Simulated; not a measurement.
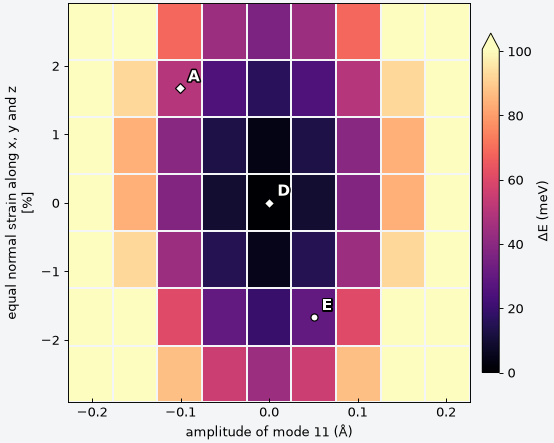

Li3Sb (Fm-3m, No. 225; 4 atoms in the cell). 
- The energy is mapped over a normal mode and a strain (zone-centre modes of the 4-atom cell of this scan) (x, y and z along the cube axes).
- Coordinates scanned: (1) amplitude of mode 11 (331 cm⁻¹), largest displacement in the unstrained cell; (2) equal normal strain along x, y and z.
- Nothing is relaxed (the pattern is fixed in fractional coordinates).
- The grid has 9 × 7 points; 35 points were computed and 28 follow by symmetry.
- Points are written as (first, second).
- Energies are in meV per cell, from the lowest grid point.
- Level of theory: DFT PBE, scalar-relativistic, plane waves, PAW. Settings: cutoff 520 eV, k-mesh 8×8×8, gaussian smearing 0.05 eV, no spin polarisation.

In the figure: one coloured cell a grid point, one colour for all values above the top of the scale, lettered points.

Is D the lowest point of the computed grid?

Yes. D, at (0.000 Å, 0.00 %), has the lowest energy of the grid.

What kind of point is each of A, D, E: minimum, saddle, maximum or slope?

A: on a slope; D: minimum; E: on a slope. (In these two coordinates alone; a stationary point may lie a little off the grid point.)

Run time: the run behind this (4 atoms in its input) needed 8.6 min of wall time on one thread of Arm Neoverse N1. The command was `dft run input.yaml --threads 1 --pin off --max-ram 2048MiB --backend cpu --events-out ev --progress --plain --runs-dir out`. The host was shared, so the time is rough. The program was a development build.
